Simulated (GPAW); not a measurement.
## Cu K-edge XANES of Cu2GeS3 (Cc)

What does one-electron theory with a core hole give for the Cu K edge of Cu2GeS3 (Cc)?

Program: GPAW 26.7.0. Level of theory: X-ray absorption from dipole matrix elements to empty bands, plane-wave PAW LDA. Results are calculated unless marked as measured.

## (1) The starting structure

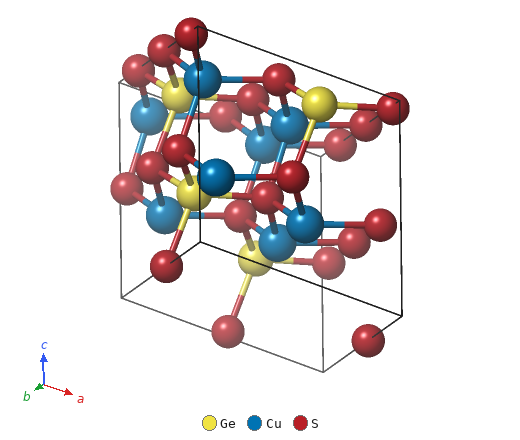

The starting structure, seen slightly off an axis (germanium yellow, copper blue, sulfur red). This picture shows the conventional cell, with its axes. Bonds to atoms that aren't drawn are left out. Some periodic images of atoms are drawn too.

As a file:

```cif
data_structure
_symmetry_space_group_name_H-M 'Cc'
_symmetry_Int_Tables_number 9
_cell_length_a 6.4178
_cell_length_b 11.2029
_cell_length_c 6.4398
_cell_angle_alpha 90.000
_cell_angle_beta 109.073
_cell_angle_gamma 90.000
_cell_volume 437.59
loop_
_atom_site_label
_atom_site_type_symbol
_atom_site_symmetry_multiplicity
_atom_site_Wyckoff_symbol
_atom_site_fract_x
_atom_site_fract_y
_atom_site_fract_z
_atom_site_occupancy
Ge1 Ge 4 a 0.63615 0.91256 0.37919 1
Cu1 Cu 4 a 0.12089 0.74805 0.36024 1
Cu2 Cu 4 a 0.61559 0.58499 0.36003 1
S1 S 4 a 0.99571 0.58226 0.49355 1
S2 S 4 a 0.50023 0.58443 0.98477 1
S3 S 4 a 0.99742 0.74714 0.98722 1
```

## (2) The field without a hole

A plain self-consistent run shows whether there is a gap, which decides the set-up of the core-hole run.

Input file scf.py:

```python
import numpy as np
from ase import Atoms
from ase.parallel import parprint, paropen
from gpaw import GPAW, PW, FermiDirac, Mixer, MixerDif, setup_paths
from gpaw.test import gen
setup_paths.insert(0, '.')
gen('Cu', name='nch1s', xcname='LDA', corehole=(1, 0, 0), write_xml=True)
from gpaw.mpi import world
world.barrier()

atoms = Atoms('Ge2Cu4S6',
    cell=[[3.20889005, -5.60146578, 0],
     [3.20889005, 5.60146578, 0],
     [-2.10433514, 0, 6.08623479]],
    scaled_positions=[[0.72358907, 0.54871882, 0.37919192],
     [0.54871882, 0.72358907, 0.87919192],
     [0.37284027, 0.86894835, 0.36024284],
     [0.03059565, 0.20058297, 0.36002952],
     [0.86894835, 0.37284027, 0.86024284],
     [0.20058297, 0.03059565, 0.86002952],
     [0.41344061, 0.57796992, 0.4935472],
     [0.57796992, 0.41344061, 0.9935472],
     [0.91580379, 0.08466488, 0.98477142],
     [0.08466488, 0.91580379, 0.48477142],
     [0.25028768, 0.74456001, 0.9872171],
     [0.74456001, 0.25028768, 0.4872171]],
    pbc=True)
atoms.calc = calc = GPAW(legacy_gpaw=True, mode=PW(430, force_complex_dtype=True), xc='LDA', setups={2: 'nch1s'},
    kpts={'size': (3, 3, 3), 'gamma': True}, occupations=FermiDirac(0.05),
    charge=0, mixer=Mixer(0.1, 5, 50), maxiter=150,
    convergence={'density': 0.0001, 'eigenstates': 1e-6}, txt='scf.txt')
energy = atoms.get_potential_energy() + calc.get_reference_energy()
ef = calc.get_fermi_level()
out = dict(energy=energy, fermi=ef, forces=atoms.get_forces().tolist())
parprint(f'all-electron energy {energy:.4f} eV, Fermi level {ef:.4f} eV')
ev = np.array([[calc.get_eigenvalues(k, s) for k in range(len(calc.get_ibz_k_points()))] for s in range(calc.get_number_of_spins())])
out['homo'], out['lumo'], out['counts'] = ev[ev < ef].max(), ev[ev > ef].min(), sorted(set((ev < ef).sum((0, 2)).tolist()))
out['filled'] = (ev[:, 0] < ef).sum(1).tolist()
import json
with paropen('out.json', 'w') as f:
    json.dump(out, f)
```

The run is started by

```console
> OMP_NUM_THREADS=1 mpirun -n 4 gpaw python scf.py
```

Numbers of over 12 decimals in the logs are rounded to 6 here.

The log of the run:

```text
Input parameters:
  convergence: {density: 0.0001,
                eigenstates: 1e-06}
  kpts: {gamma: True,
         size: (3, 3, 3)}
  maxiter: 150
  mixer: {backend: pulay,
          beta: 0.1,
          method: separate,
          nmaxold: 5,
          weight: 50}
  mode: {ecut: 430.0,
         force_complex_dtype: True,
         name: pw}
  occupations: {fixmagmom: False,
                name: fermi-dirac,
                width: 0.05}
  setups: {2: nch1s}

Initialize ...

[... PAW data sets ...]

Reference energy: -358787.527284  # eV

Spin-paired calculation

[... convergence settings ...]
Symmetries present (total): 1
  [... symmetry matrices ...]

27 k-points: 3 x 3 x 3 Monkhorst-Pack grid
14 k-points in the irreducible part of the Brillouin zone
       k-points in crystal coordinates                weights
   0:     0.00000000    0.00000000    0.00000000          1/27
   1:     0.00000000    0.00000000    0.33333333          2/27
   2:     0.00000000    0.33333333   -0.33333333          2/27
   3:     0.00000000    0.33333333    0.00000000          2/27
   4:     0.00000000    0.33333333    0.33333333          2/27
   5:     0.33333333   -0.33333333   -0.33333333          2/27
   6:     0.33333333   -0.33333333    0.00000000          2/27
   7:     0.33333333   -0.33333333    0.33333333          2/27
   8:     0.33333333    0.00000000   -0.33333333          2/27
   9:     0.33333333    0.00000000    0.00000000          2/27
          ...
  13:     0.33333333    0.33333333    0.33333333          2/27

Wave functions: Plane wave expansion
  Cutoff energy: 430.000 eV
  Number of coefficients (min, max): 4403, 4452
  Pulay-stress correction: 0.000000 eV/Ang^3 (de/decut=0.000000)
  Using FFTW library
  Wavefunction extrapolation:
    Improved wavefunction reuse through dual PAW basis

Occupation numbers: Fermi-Dirac:
  width: 0.0500  # eV

Eigensolver
   Davidson(niter=2)

Densities:
  Coarse grid: 32*32*32 grid
  Fine grid: 64*64*64 grid
  Total Charge: 0.000000

Density mixing:
  Method: separate
  Backend: pulay
  Linear mixing parameter: 0.1
  old densities: 5
  Width of damping distribution: 1.1
  Damping of long wavelength oscillations: 50

[... Hamiltonian set-up ...]
Number of atoms: 12
Number of atomic orbitals: 68
Number of bands in calculation: 57
Number of valence electrons: 88
Bands to converge: occupied

... initialized

Initializing position-dependent things.

Density initialized from atomic densities
Creating initial wave functions:
  57 bands from LCAO basis set

                 S

               S   Ge
         Cu          S
             S   Cu
                   S  Cu
             Cu
                S   Ge

Atomic positions and initial magnetic moments

Positions:
   0 Ge     3.284749   -0.979530    2.307851    ( 0.0000,  0.0000,  0.0000)
   1 Ge     2.232582    0.979530    5.350968    ( 0.0000,  0.0000,  0.0000)
   2 Cu     3.226691    2.778932    2.192523    ( 0.0000,  0.0000,  0.0000)
   3 Cu    -0.015796    0.952178    2.191224    ( 0.0000,  0.0000,  0.0000)
   4 Cu     2.174524   -2.778932    5.235640    ( 0.0000,  0.0000,  0.0000)
   5 Cu    -1.067964   -0.952178    5.234342    ( 0.0000,  0.0000,  0.0000)
   6 S      2.142739    0.921605    3.003844    ( 0.0000,  0.0000,  0.0000)
   7 S      1.090571   -0.921605    6.046962    ( 0.0000,  0.0000,  0.0000)
   8 S      1.138105   -4.655596    5.993550    ( 0.0000,  0.0000,  0.0000)
   9 S      2.190272    4.655596    2.950433    ( 0.0000,  0.0000,  0.0000)
  10 S      1.114921    2.768650    6.008435    ( 0.0000,  0.0000,  0.0000)
  11 S      2.167089   -2.768650    2.965318    ( 0.0000,  0.0000,  0.0000)

Unit cell:
           periodic     x           y           z      points  spacing
  1. axis:    yes    3.208890   -5.601466    0.000000    32     0.1667
  2. axis:    yes    3.208890    5.601466    0.000000    32     0.1667
  3. axis:    yes   -2.104335    0.000000    6.086235    32     0.1902

  Lengths:   6.455493   6.455493   6.439758
  Angles:   99.348069  99.348069 120.386131

Effective grid spacing dv^(1/3) = 0.1883

iter:   1   -64.196330
iter:   2   -62.506127   -0.83  -1.23
iter:   3   -61.531831   -1.19  -1.26
iter:   4   -61.278475   -2.10  -1.37
iter:   5   -61.134126   -2.15  -1.51
iter:   6   -61.126503   -2.03  -1.78
iter:   7   -61.076529   -2.30  -2.11
iter:   8   -61.065819   -3.11  -2.46
iter:   9   -61.063258c  -4.06  -2.70
iter:  10   -61.063152c  -4.72  -3.13
iter:  11   -61.063096c  -5.72  -3.21
iter:  12   -61.063054c  -5.43  -3.31
iter:  13   -61.063049c  -6.08c -3.47
iter:  14   -61.063040c  -6.49c -3.53
iter:  15   -61.063046c  -6.34c -3.88
iter:  16   -61.063045c  -6.88c -4.15c

Converged after 16 iterations.

Dipole moment: (-8.889586, -0.000000, 22.186631) |e|*Ang

Energy contributions relative to reference atoms: (reference = -358787.527284)

Kinetic:        +24.363164
Potential:      -29.185724
External:        +0.000000
XC:             -56.811943
Entropy (-ST):   -0.005415
Local:           +0.574165
SIC:             +0.000000
--------------------------
Free energy:    -61.065753
Extrapolated:   -61.063045

Showing only first 2 kpts
 Kpt  Band  Eigenvalues  Occupancy
  0    42      5.71375    1.92602
  0    43      5.76796    1.79602
  0    44      5.93891    0.44757
  0    45      6.67532    0.00000

  1    42      5.45166    1.99959
  1    43      5.51291    1.99862
  1    44      6.66263    0.00000
  1    45      6.73703    0.00000

Fermi level: 5.87672

Gap: 0.171 eV
Transition (v -> c):
  (s=0, k=0, n=43, [0.00, 0.00, 0.00]) -> (s=0, k=0, n=44, [0.00, 0.00, 0.00])
No difference between direct/indirect transitions

Forces in eV/Ang:
  0 Ge   -0.04945    0.08328   -0.06628
  1 Ge   -0.04945   -0.08328   -0.06628
  2 Cu    0.01329   -0.00428    0.00141
  3 Cu   -0.01120   -0.01534    0.00335
  4 Cu    0.01329    0.00428    0.00141
  5 Cu   -0.01120    0.01534    0.00335
  6 S    -0.11407    0.21442   -0.17047
  7 S    -0.11407   -0.21442   -0.17047
  8 S     0.34092   -0.00180    0.12164
  9 S     0.34092    0.00180    0.12164
 10 S    -0.17890    0.31246    0.11268
 11 S    -0.17890   -0.31246    0.11268
Scalar-relativistic atomic LDA calculation for Cu (Copper, Z=29)
Core hole in 1s state (1s occupation: 2.0)
600 radial gridpoints.
|------------------------------------------------|
|------------------------------------------------|
[... the atom generator's iteration count ...]

Energy contributions:
-------------------------
Kinetic:    +1675.285700
XC:           -64.895881
Potential:  -3262.312180
-------------------------
Total:      -1651.922361

state      eigenvalue         ekin         rmax
-----------------------------------------------
1s^2.0 :  -324.467727   418.664247        0.034
2s^2.0 :   -38.956231    78.634526        0.197
2p^6.0 :   -33.679353    76.825479        0.158
3s^2.0 :    -4.193271    17.288793        0.614
3p^6.0 :    -2.647366    15.189343        0.619
3d^10.0:    -0.195673     9.285239        0.600
4s^1.0 :    -0.178486     1.169252        2.257
4p^0.0 :    -0.028757     0.396770        3.504
-----------------------------------------------
(units: Bohr and Hartree)

Generating PAW setup
Kinetic energy of the core from tauc = 1596.294566
Cutoffs:
rc(s)=2.200
rc(p)=2.200
rc(d)=2.000
rc(vbar)=1.800
rc(comp)=2.000
rc(nct)=2.200

Kinetic energy of the core states: 1581.264061
Charge: 0.0
Core electrons: 18.0
Valence electrons: 11.0
Pseudo-core charge: 0.387458
Shape function alpha=2.500
Pseudo-electron charge 4.216968
state    eigenvalue         norm
--------------------------------
4s(1) :    -0.178486     1.057125
*s    :     0.821514
4p(0) :    -0.028757     1.001617
*p    :     0.971243
3d(10):    -0.195673     0.277238
*d    :     0.804327
--------------------------------

Diagonalizing with gridspacing h=0.050

state   all-electron     PAW
-------------------------------
4s:      -0.178486    -0.178572
4p:      -0.028757    -0.028678
3d:      -0.195673    -0.196155
*f:                    0.071609
-------------------------------
all-electron energy -358848.5903 eV, Fermi level 5.8767 eV
```

It took 14 s on 4 MPI ranks of AMD EPYC 9R45 (Zen 5), shared host; peak memory 0.27 GiB; 53 s of CPU time.

The mesh shows a gap of only 0.17 eV, so the system is treated as a metal and the core electron is put at the Fermi level (neutral cell).

## (3) Cell without a hole, the energy reference

The photon energy needs a difference of total energies, so the cell and mesh of the coming hole run are first run without a hole.

This run holds the same structure in another cell (a 6.455 → 6.418 Å, b 6.455 → 6.440 Å, c 6.440 → 6.455 Å, β 99.3 → 60.2°, γ 120.4 → 109.1°).

Input file scf.py:

```python
import numpy as np
from ase import Atoms
from ase.parallel import parprint, paropen
from gpaw import GPAW, PW, FermiDirac, Mixer, MixerDif, setup_paths
from gpaw.test import gen
setup_paths.insert(0, '.')
gen('Cu', name='nch1s', xcname='LDA', corehole=(1, 0, 0), write_xml=True)
from gpaw.mpi import world
world.barrier()

atoms = Atoms('Ge2Cu4S6',
    cell=[[6.4177801, 0, 0],
     [-2.10433514, 0, 6.08623479],
     [3.20889005, -5.60146578, 0]],
    scaled_positions=[[0.54871882, 0.37919192, 0.17487025],
     [0.72358907, 0.87919192, 0.82512975],
     [0.86894835, 0.36024284, 0.50389192],
     [0.20058297, 0.36002952, 0.83001268],
     [0.37284027, 0.86024284, 0.49610808],
     [0.03059565, 0.86002952, 0.16998732],
     [0.57796992, 0.4935472, 0.83547069],
     [0.41344061, 0.9935472, 0.16452931],
     [0.08466488, 0.98477142, 0.83113891],
     [0.91580379, 0.48477142, 0.16886109],
     [0.74456001, 0.9872171, 0.50572767],
     [0.25028768, 0.4872171, 0.49427233]],
    pbc=True)
atoms.calc = calc = GPAW(legacy_gpaw=True, mode=PW(430, force_complex_dtype=True), xc='LDA', setups={2: 'nch1s'},
    kpts={'size': (3, 3, 3), 'gamma': True}, occupations=FermiDirac(0.1),
    charge=0, mixer=Mixer(0.1, 5, 50), maxiter=150,
    convergence={'density': 0.0001, 'eigenstates': 1e-6}, txt='scf.txt')
energy = atoms.get_potential_energy() + calc.get_reference_energy()
ef = calc.get_fermi_level()
out = dict(energy=energy, fermi=ef, forces=atoms.get_forces().tolist())
parprint(f'all-electron energy {energy:.4f} eV, Fermi level {ef:.4f} eV')
ev = np.array([[calc.get_eigenvalues(k, s) for k in range(len(calc.get_ibz_k_points()))] for s in range(calc.get_number_of_spins())])
out['homo'], out['lumo'], out['counts'] = ev[ev < ef].max(), ev[ev > ef].min(), sorted(set((ev < ef).sum((0, 2)).tolist()))
out['filled'] = (ev[:, 0] < ef).sum(1).tolist()
import json
with paropen('out.json', 'w') as f:
    json.dump(out, f)
```

The log of the run:

```text
Input parameters:
  convergence: {density: 0.0001,
                eigenstates: 1e-06}
  kpts: {gamma: True,
         size: (3, 3, 3)}
  maxiter: 150
  mixer: {backend: pulay,
          beta: 0.1,
          method: separate,
          nmaxold: 5,
          weight: 50}
  mode: {ecut: 430.0,
         force_complex_dtype: True,
         name: pw}
  occupations: {fixmagmom: False,
                name: fermi-dirac,
[...]
*s    :     0.821514
4p(0) :    -0.028757     1.001617
*p    :     0.971243
3d(10):    -0.195673     0.277238
*d    :     0.804327
--------------------------------

Diagonalizing with gridspacing h=0.050

state   all-electron     PAW
-------------------------------
4s:      -0.178486    -0.178572
4p:      -0.028757    -0.028678
3d:      -0.195673    -0.196155
*f:                    0.071609
-------------------------------
all-electron energy -358848.5887 eV, Fermi level 5.9478 eV
[key lines of the parts left out:]
Converged after 16 iterations.
Dipole moment: (-8.889579, 0.000000, 22.185208) |e|*Ang
Free energy:    -61.075049
Fermi level: 5.94779
```

Wall time 13 s (4 MPI ranks); peak memory 0.28 GiB.

Reference energy: -358848.589 eV with the cores included.

(Continued in part 2 of 3.)

[Banner, clock and machine lines of the logs are left out without a mark of their own.]

[Logs are printed without paths, hosts, clocks, repeated set-up lines and the standing remarks that a program may print on its own settings, such as how far it seeks lower states.]

[Hosts, paths, dates, database ids (printed as entryN), source tags and the programs' standing remarks are cut or masked in the printed files.]

[Lists of maxima count a maximum above −3 eV only where it reaches 4 % of the highest in the window and stands out from its surroundings by 2 % of it (1.5 % where it reaches 55 %); shoulders and weaker maxima are passed over, and of the rest the first, up to two pre-edge ones and the few strongest are named.]
